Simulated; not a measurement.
# Run report: C$_{2}$H$_{7}$BS, geometry relaxation (part 1 of 3)

C$_{2}$H$_{7}$BS, computed with RKS PBE0-D4/def2-TZVP.

The geometry is a transition state displaced along its imaginary mode. The reaction was set up to form C2–H5 and to break B1–C2 and S4–H5 (atoms counted from 1 in the order of the input); sticks are drawn by distance alone. Figures and captions count atoms from 1; the log counts them from 0 in places.

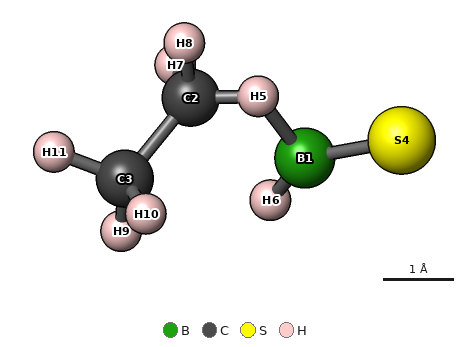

The structure as given in the input (ball-and-stick view, seen at a tilt; atoms are numbered from 1 in the order of the input).

**Input**
```yaml
crystal:
  periodic: [false, false, false]
  atoms:
    - {symbol: B, position_ang: [-0.494670, 0.260364, 1.484313]}
    - {symbol: C, position_ang: [0.672564, 0.031817, -0.049273]}
    - {symbol: C, position_ang: [-0.264794, -0.396012, -1.181737]}
    - {symbol: S, position_ang: [-0.609389, 1.726632, 2.191984]}
    - {symbol: H, position_ang: [0.455029, 0.822378, 0.557236]}
    - {symbol: H, position_ang: [-0.913805, -0.875789, 1.509562]}
    - {symbol: H, position_ang: [1.237189, -0.799046, 0.378275]}
    - {symbol: H, position_ang: [1.405436, 0.748375, -0.431082]}
    - {symbol: H, position_ang: [-0.934284, -1.209439, -0.895568]}
    - {symbol: H, position_ang: [-0.877873, 0.437747, -1.528231]}
    - {symbol: H, position_ang: [0.324598, -0.746828, -2.035478]}
basis:
  gaussian: {orbitals: def2-TZVP}
hamiltonian: {xc: pbe0, dispersion: d4}
relax: {f_tol: 0.005, max_steps: 200}
```

Machine: 4 threads of Arm Neoverse V1, 23 GiB of memory available, shared host.

Launch command:
```bash
dft run in.yaml --threads 4 --pin off --events-out ev --progress --plain --max-ram 9574MiB
```

**The program's output**
```
Functional definition: PBE0
  name "PBE0"
  cite "Adamo & Barone, J. Chem. Phys. 110, 6158 (1999) doi:10.1063/1.478522"
  cite "Perdew, Burke & Ernzerhof, Phys. Rev. Lett. 77, 3865 (1996) doi:10.1103/PhysRevLett.77.3865"
  parent pbe
  parameter a = 0.25
  parameter kappa = 0.804
  parameter beta = 0.06672455060314922
  exchange = (1 - a)*pbe_x(kappa = kappa, mu = beta*pi^2/3) + a*exact_x
  correlation = pbe_c(beta = beta)
1108 factors; their error is unknown
mean field evaluation 1: about -13685.1157 eV, gradient 5.5e1 eV
mean field evaluation 2: about -13681.3589 eV, gradient 6.5e1 eV
mean field evaluation 4: about -13692.2716 eV, gradient 4.5e0 eV
mean field evaluation 8: about -13692.3291 eV, gradient 3.2e-2 eV
mean field evaluation 16: about -13692.3384 eV, gradient 6.7e-5 eV
mean field -13692.33841284 eV, -503.1841556716 hartree, gradient 1.9e-5 eV, S^2 0.000000; 0 other end points of the search recorded, 0 dependent functions left out
the calculation of the forces begins
reference -13692.33844303 eV, -503.1841567811 hartree; 20, 20 occupied and 152, 152 virtual orbitals, 1108 factors
relax step   1: F+E_penalty+E_count = -13692.50424746 eV  Δ(F+E_penalty+E_count) = +0.000e0 eV  max|allowed force component| = 3.636e0 eV/Å  Δτ_max = 0.0000 Å  (28 SCF iters, accepted)
these checks for a lower state are left out or cut short: starts, cluster_reference, orbital_swaps, neighbouring_geometries, increment
1108 factors; their error is unknown
mean field -13692.77859429 eV, -503.2003320414 hartree, gradient 8.2e-6 eV, S^2 0.000000; 0 other end points of the search recorded, 0 dependent functions left out
[... from here on the field's lines of each further geometry are left out, up to the last ...]
relax step   2: F+E_penalty+E_count = -13692.94063827 eV  Δ(F+E_penalty+E_count) = -4.364e-1 eV  max|allowed force component| = 1.888e0 eV/Å  Δτ_max = 0.1683 Å  (32 SCF iters, accepted)
relax step   3: F+E_penalty+E_count = -13693.23798997 eV  Δ(F+E_penalty+E_count) = -2.974e-1 eV  max|allowed force component| = 1.562e0 eV/Å  Δτ_max = 0.1941 Å  (36 SCF iters, accepted)
relax step   4: F+E_penalty+E_count = -13693.39075096 eV  Δ(F+E_penalty+E_count) = -1.528e-1 eV  max|allowed force component| = 2.097e0 eV/Å  Δτ_max = 0.1930 Å  (31 SCF iters, accepted)
relax step   5: F+E_penalty+E_count = -13693.62679229 eV  Δ(F+E_penalty+E_count) = -2.360e-1 eV  max|allowed force component| = 1.905e0 eV/Å  Δτ_max = 0.2000 Å  (32 SCF iters, accepted)
relax step   6: F+E_penalty+E_count = -13693.85421699 eV  Δ(F+E_penalty+E_count) = -2.274e-1 eV  max|allowed force component| = 1.225e0 eV/Å  Δτ_max = 0.1946 Å  (31 SCF iters, accepted)
relax step   7: F+E_penalty+E_count = -13693.95763919 eV  Δ(F+E_penalty+E_count) = -1.034e-1 eV  max|allowed force component| = 7.488e-1 eV/Å  Δτ_max = 0.1940 Å  (30 SCF iters, accepted)
relax step   8: F+E_penalty+E_count = -13694.00307453 eV  Δ(F+E_penalty+E_count) = -4.544e-2 eV  max|allowed force component| = 2.584e-1 eV/Å  Δτ_max = 0.2000 Å  (30 SCF iters, accepted)
relax step   9: F+E_penalty+E_count = -13694.01583670 eV  Δ(F+E_penalty+E_count) = -1.276e-2 eV  max|allowed force component| = 3.989e-1 eV/Å  Δτ_max = 0.1984 Å  (29 SCF iters, accepted)
relax step  10: F+E_penalty+E_count = -13694.01896771 eV  Δ(F+E_penalty+E_count) = -3.131e-3 eV  max|allowed force component| = 2.094e-1 eV/Å  Δτ_max = 0.0720 Å  (29 SCF iters, accepted)
relax step  11: F+E_penalty+E_count = -13694.02082237 eV  Δ(F+E_penalty+E_count) = -1.855e-3 eV  max|allowed force component| = 1.051e-1 eV/Å  Δτ_max = 0.0574 Å  (30 SCF iters, accepted)
relax step  12: F+E_penalty+E_count = -13694.02295896 eV  Δ(F+E_penalty+E_count) = -2.137e-3 eV  max|allowed force component| = 9.032e-2 eV/Å  Δτ_max = 0.0773 Å  (29 SCF iters, accepted)
relax step  13: F+E_penalty+E_count = -13694.02421476 eV  Δ(F+E_penalty+E_count) = -1.256e-3 eV  max|allowed force component| = 7.018e-2 eV/Å  Δτ_max = 0.0418 Å  (30 SCF iters, accepted)
relax step  14: F+E_penalty+E_count = -13694.02533614 eV  Δ(F+E_penalty+E_count) = -1.121e-3 eV  max|allowed force component| = 7.177e-2 eV/Å  Δτ_max = 0.0790 Å  (29 SCF iters, accepted)
relax step  15: F+E_penalty+E_count = -13694.02600156 eV  Δ(F+E_penalty+E_count) = -6.654e-4 eV  max|allowed force component| = 1.161e-1 eV/Å  Δτ_max = 0.0765 Å  (29 SCF iters, accepted)
relax step  16: F+E_penalty+E_count = -13694.02664652 eV  Δ(F+E_penalty+E_count) = -6.450e-4 eV  max|allowed force component| = 1.185e-1 eV/Å  Δτ_max = 0.0541 Å  (29 SCF iters, accepted)
relax step  17: F+E_penalty+E_count = -13694.02731651 eV  Δ(F+E_penalty+E_count) = -6.700e-4 eV  max|allowed force component| = 1.836e-1 eV/Å  Δτ_max = 0.0744 Å  (29 SCF iters, accepted)
relax step  18: F+E_penalty+E_count = -13694.02791541 eV  Δ(F+E_penalty+E_count) = -5.989e-4 eV  max|allowed force component| = 1.645e-1 eV/Å  Δτ_max = 0.0376 Å  (31 SCF iters, accepted)
relax step  19: F+E_penalty+E_count = -13694.02860912 eV  Δ(F+E_penalty+E_count) = -6.937e-4 eV  max|allowed force component| = 1.672e-1 eV/Å  Δτ_max = 0.0738 Å  (29 SCF iters, accepted)
relax step  20: F+E_penalty+E_count = -13694.02905076 eV  Δ(F+E_penalty+E_count) = -4.416e-4 eV  max|allowed force component| = 1.999e-1 eV/Å  Δτ_max = 0.0681 Å  (29 SCF iters, accepted)
relax step  21: F+E_penalty+E_count = -13694.02967009 eV  Δ(F+E_penalty+E_count) = -6.193e-4 eV  max|allowed force component| = 1.281e-1 eV/Å  Δτ_max = 0.0377 Å  (30 SCF iters, accepted)
relax step  22: F+E_penalty+E_count = -13694.03029770 eV  Δ(F+E_penalty+E_count) = -6.276e-4 eV  max|allowed force component| = 4.978e-2 eV/Å  Δτ_max = 0.0653 Å  (29 SCF iters, accepted)
relax step  23: F+E_penalty+E_count = -13694.03061771 eV  Δ(F+E_penalty+E_count) = -3.200e-4 eV  max|allowed force component| = 1.254e-1 eV/Å  Δτ_max = 0.0875 Å  (29 SCF iters, accepted)
relax step  24: F+E_penalty+E_count = -13694.03094332 eV  Δ(F+E_penalty+E_count) = -3.256e-4 eV  max|allowed force component| = 4.197e-2 eV/Å  Δτ_max = 0.0301 Å  (30 SCF iters, accepted)
relax step  25: F+E_penalty+E_count = -13694.03119733 eV  Δ(F+E_penalty+E_count) = -2.540e-4 eV  max|allowed force component| = 4.103e-2 eV/Å  Δτ_max = 0.0441 Å  (29 SCF iters, accepted)
relax step  26: F+E_penalty+E_count = -13694.03134850 eV  Δ(F+E_penalty+E_count) = -1.512e-4 eV  max|allowed force component| = 8.995e-2 eV/Å  Δτ_max = 0.0644 Å  (30 SCF iters, accepted)
relax step  27: F+E_penalty+E_count = -13694.03146489 eV  Δ(F+E_penalty+E_count) = -1.164e-4 eV  max|allowed force component| = 4.088e-2 eV/Å  Δτ_max = 0.0092 Å  (32 SCF iters, accepted)
relax step  28: F+E_penalty+E_count = -13694.03157983 eV  Δ(F+E_penalty+E_count) = -1.149e-4 eV  max|allowed force component| = 2.259e-2 eV/Å  Δτ_max = 0.0360 Å  (29 SCF iters, accepted)
relax step  29: F+E_penalty+E_count = -13694.03164724 eV  Δ(F+E_penalty+E_count) = -6.741e-5 eV  max|allowed force component| = 6.024e-2 eV/Å  Δτ_max = 0.0571 Å  (30 SCF iters, accepted)
relax step  30: F+E_penalty+E_count = -13694.03171056 eV  Δ(F+E_penalty+E_count) = -6.332e-5 eV  max|allowed force component| = 2.802e-2 eV/Å  Δτ_max = 0.0090 Å  (32 SCF iters, accepted)
relax step  31: F+E_penalty+E_count = -13694.03176549 eV  Δ(F+E_penalty+E_count) = -5.492e-5 eV  max|allowed force component| = 1.837e-2 eV/Å  Δτ_max = 0.0334 Å  (31 SCF iters, accepted)
relax step  32: F+E_penalty+E_count = -13694.03179489 eV  Δ(F+E_penalty+E_count) = -2.940e-5 eV  max|allowed force component| = 4.753e-2 eV/Å  Δτ_max = 0.0553 Å  (29 SCF iters, accepted)
relax step  33: F+E_penalty+E_count = -13694.03183025 eV  Δ(F+E_penalty+E_count) = -3.536e-5 eV  max|allowed force component| = 1.606e-2 eV/Å  Δτ_max = 0.0022 Å  (32 SCF iters, accepted)
relax step  34: F+E_penalty+E_count = -13694.03182851 eV  Δ(F+E_penalty+E_count) = +1.738e-6 eV  max|allowed force component| = 1.590e-2 eV/Å  Δτ_max = 0.0015 Å  (33 SCF iters, rejected (line search))
relax step  35: F+E_penalty+E_count = -13694.03183638 eV  Δ(F+E_penalty+E_count) = -6.131e-6 eV  max|allowed force component| = 6.082e-4 eV/Å  Δτ_max = 0.0007 Å  (32 SCF iters, accepted)
relax step  36: F+E_penalty+E_count = -13694.03185829 eV  Δ(F+E_penalty+E_count) = -2.191e-5 eV  max|allowed force component| = 4.881e-3 eV/Å  Δτ_max = 0.0226 Å  (31 SCF iters, accepted)
relax step  37: F+E_penalty+E_count = -13694.03130949 eV  Δ(F+E_penalty+E_count) = +5.488e-4 eV  max|allowed force component| = 1.804e-1 eV/Å  Δτ_max = 0.1119 Å  (29 SCF iters, rejected (line search))
relax step  38: F+E_penalty+E_count = -13694.03188452 eV  Δ(F+E_penalty+E_count) = -2.624e-5 eV  max|allowed force component| = 1.706e-2 eV/Å  Δτ_max = 0.0361 Å  (31 SCF iters, accepted)
relax step  39: F+E_penalty+E_count = -13694.03189421 eV  Δ(F+E_penalty+E_count) = -9.688e-6 eV  max|allowed force component| = 2.914e-2 eV/Å  Δτ_max = 0.0238 Å  (31 SCF iters, accepted)
relax step  40: F+E_penalty+E_count = -13694.03190745 eV  Δ(F+E_penalty+E_count) = -1.324e-5 eV  max|allowed force component| = 2.195e-2 eV/Å  Δτ_max = 0.0077 Å  (32 SCF iters, accepted)
relax step  41: F+E_penalty+E_count = -13694.03193803 eV  Δ(F+E_penalty+E_count) = -3.058e-5 eV  max|allowed force component| = 1.225e-2 eV/Å  Δτ_max = 0.0306 Å  (30 SCF iters, accepted)
relax step  42: F+E_penalty+E_count = -13694.03183861 eV  Δ(F+E_penalty+E_count) = +9.942e-5 eV  max|allowed force component| = 9.353e-2 eV/Å  Δτ_max = 0.0854 Å  (31 SCF iters, rejected (line search))
relax step  43: F+E_penalty+E_count = -13694.03197313 eV  Δ(F+E_penalty+E_count) = -3.510e-5 eV  max|allowed force component| = 9.125e-3 eV/Å  Δτ_max = 0.0411 Å  (29 SCF iters, accepted)
relax step  44: F+E_penalty+E_count = -13694.03158331 eV  Δ(F+E_penalty+E_count) = +3.898e-4 eV  max|allowed force component| = 1.519e-1 eV/Å  Δτ_max = 0.0975 Å  (30 SCF iters, rejected (line search))
relax step  45: F+E_penalty+E_count = -13694.03198782 eV  Δ(F+E_penalty+E_count) = -1.468e-5 eV  max|allowed force component| = 1.789e-2 eV/Å  Δτ_max = 0.0168 Å  (30 SCF iters, accepted)
relax step  46: F+E_penalty+E_count = -13694.03204260 eV  Δ(F+E_penalty+E_count) = -5.478e-5 eV  max|allowed force component| = 9.962e-3 eV/Å  Δτ_max = 0.0490 Å  (29 SCF iters, accepted)
relax step  47: F+E_penalty+E_count = -13694.03192052 eV  Δ(F+E_penalty+E_count) = +1.221e-4 eV  max|allowed force component| = 1.065e-1 eV/Å  Δτ_max = 0.0739 Å  (29 SCF iters, rejected (line search))
relax step  48: F+E_penalty+E_count = -13694.03208809 eV  Δ(F+E_penalty+E_count) = -4.549e-5 eV  max|allowed force component| = 6.486e-3 eV/Å  Δτ_max = 0.0316 Å  (30 SCF iters, accepted)
relax step  49: F+E_penalty+E_count = -13694.03213732 eV  Δ(F+E_penalty+E_count) = -4.923e-5 eV  max|allowed force component| = 2.616e-2 eV/Å  Δτ_max = 0.0372 Å  (30 SCF iters, accepted)
relax step  50: F+E_penalty+E_count = -13694.03214156 eV  Δ(F+E_penalty+E_count) = -4.240e-6 eV  max|allowed force component| = 6.163e-2 eV/Å  Δτ_max = 0.0418 Å  (30 SCF iters, accepted)
relax step  51: F+E_penalty+E_count = -13694.03220051 eV  Δ(F+E_penalty+E_count) = -5.896e-5 eV  max|allowed force component| = 3.921e-2 eV/Å  Δτ_max = 0.0008 Å  (31 SCF iters, accepted)
relax step  52: F+E_penalty+E_count = -13694.03225342 eV  Δ(F+E_penalty+E_count) = -5.290e-5 eV  max|allowed force component| = 7.092e-4 eV/Å  Δτ_max = 0.0085 Å  (31 SCF iters, accepted)
the calculation of the forces begins
reference -13693.89329886 eV, -503.2412966790 hartree; 20, 20 occupied and 152, 152 virtual orbitals, 1108 factors
relax step  53: F+E_penalty+E_count = -13694.03232767 eV  Δ(F+E_penalty+E_count) = -7.425e-5 eV  max|allowed force component| = 1.902e-3 eV/Å  Δτ_max = 0.0309 Å  (30 SCF iters, accepted)
1108 factors; their error is unknown
mean field evaluation 384: about -13693.8858 eV, gradient 3.9e-1 eV
```

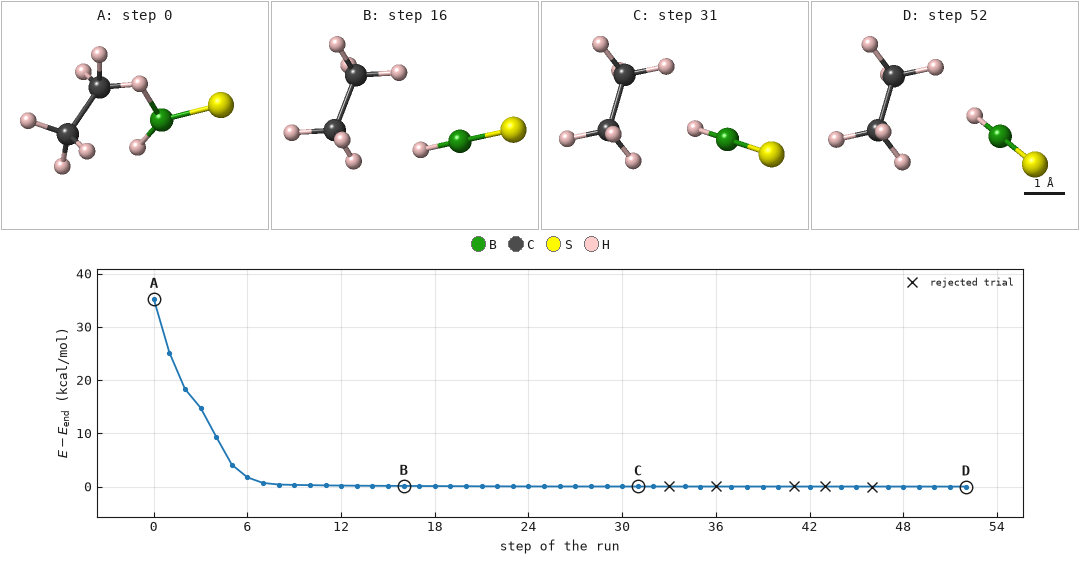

Frames of the relaxation (ball-and-stick view, seen at a tilt) above the curves, on which the letters mark them (the first geometry is step 0 here and step 1 in the log).

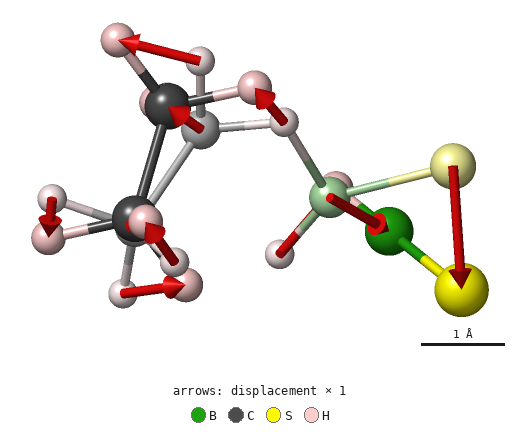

Start (faint) and end (solid) with the displacements as red arrows, at true length (ball-and-stick view, seen at a tilt). The two geometries are laid on each other by the best rigid fit. The largest move after the best rigid fit is that of S4, 1.52 Å. Largest moves by element: S 1.52 Å, H 1.36 Å, B 1.16 Å, C 0.57 Å. Distances before and after: B1–H5 1.441 → 3.195 Å, C2–H5 1.020 → 1.093 Å, B1–H6 1.211 → 1.175 Å, B1–S4 1.632 → 1.598 Å. Among the angles that change: S4–B1–H6 144.0° → 179.7°, H5–C2–H8 80.9° → 107.5°, C3–C2–H5 121.7° → 111.3°. Over 52 geometry steps the energy falls by 35.2 kcal/mol. Largest force component: 3.6 eV/Å at the start, 0.0019 eV/Å at the end. The line search rejected the trial steps at points 33, 36, 41, 43, 46 (counted from 0) and went back. (Atoms are counted from 1 in the order of the input.)

```
mean field -13693.89326394 eV, -503.2412953954 hartree, gradient 2.3e-5 eV, S^2 0.000000; 1 other end points of the search recorded, 0 dependent functions left out
the calculation of the forces begins
reference -13693.89329886 eV, -503.2412966790 hartree; 20, 20 occupied and 152, 152 virtual orbitals, 1108 factors
Total energy: -13694.03236259 eV, -503.2464071768 hartree
Atom 0 at    -0.989757     0.084351     2.505368 Å, force    -0.001839     0.001902    -0.000530 eV/Å
Atom 1 at     1.025764     0.006820    -0.503637 Å, force     0.000013    -0.000161    -0.000313 eV/Å
Atom 2 at    -0.219286    -0.153165    -1.357929 Å, force    -0.000341     0.000469     0.000358 eV/Å
Atom 3 at    -1.959270     1.324900     2.230610 Å, force     0.000732    -0.001765     0.000013 eV/Å
Atom 4 at     0.968575     0.903884     0.117823 Å, force     0.000013    -0.000166    -0.000070 eV/Å
Atom 5 at    -0.280594    -0.829061     2.711308 Å, force     0.001528    -0.000363     0.001098 eV/Å
Atom 6 at     1.167186    -0.849180     0.161869 Å, force    -0.000445    -0.000045     0.000004 eV/Å
Atom 7 at     1.924965     0.090379    -1.118757 Å, force    -0.000046    -0.000277     0.000361 eV/Å
Atom 8 at    -1.119414    -0.223105    -0.742696 Å, force     0.000195     0.000219    -0.000457 eV/Å
Atom 9 at    -0.350903     0.698242    -2.029675 Å, force     0.000358     0.000092    -0.000305 eV/Å
Atom 10 at    -0.167263    -1.053866    -1.974284 Å, force    -0.000169     0.000096    -0.000161 eV/Å
Dipole moment:     0.177847    -0.217343     0.036611 e Å
```

**Trajectory as extended XYZ (Å, eV, eV/Å), 43 of the 53 frames kept, from step=1 to step=53**
```
11
Properties=species:S:1:pos:R:3:forces:R:3 step=1 energy=-13692.50425
B    -0.4947    0.2604    1.4843   -0.8308  -1.1970   0.4809
C     0.6726    0.0318   -0.0493    1.4409  -3.4486  -3.6357
C    -0.2648   -0.3960   -1.1817    0.1628   0.1694   0.0581
S    -0.6094    1.7266    2.1920   -0.2997   1.0721   0.8122
H     0.4550    0.8224    0.5572   -1.3416   2.5834   2.4889
H    -0.9138   -0.8758    1.5096    0.2982   0.5217  -0.1129
H     1.2372   -0.7990    0.3783   -0.0733   0.2754   0.1420
H     1.4054    0.7484   -0.4311    0.6142  -0.1252  -0.5768
H    -0.9343   -1.2094   -0.8956    0.0510   0.0798   0.1550
H    -0.8779    0.4377   -1.5282    0.0040   0.0211   0.0553
H     0.3246   -0.7468   -2.0355   -0.0257   0.0480   0.1332
11
Properties=species:S:1:pos:R:3:forces:R:3 step=2 energy=-13692.94064
B    -0.5302    0.2924    1.5032   -0.7954  -0.1893   1.1721
C     0.7052    0.0270   -0.0980    1.2689  -0.5651  -1.8877
C    -0.2561   -0.4001   -1.1950   -0.0090   0.0268   0.1760
S    -0.6996    1.7132    2.3334   -0.0209  -0.0119  -0.0626
H     0.4296    0.8562    0.5572   -0.5371   0.5427   0.7139
H    -0.8768   -0.8518    1.4747    0.1186   0.2763  -0.1448
H     1.2326   -0.7994    0.3764   -0.1063   0.1502   0.1717
H     1.4825    0.6959   -0.5151    0.0864  -0.3084  -0.1807
H    -0.9363   -1.1817   -0.8469    0.0254   0.0694  -0.0302
H    -0.8571    0.4416   -1.5437    0.0171  -0.0079  -0.0078
H     0.3064   -0.7933   -2.0462   -0.0477   0.0172   0.0800
```
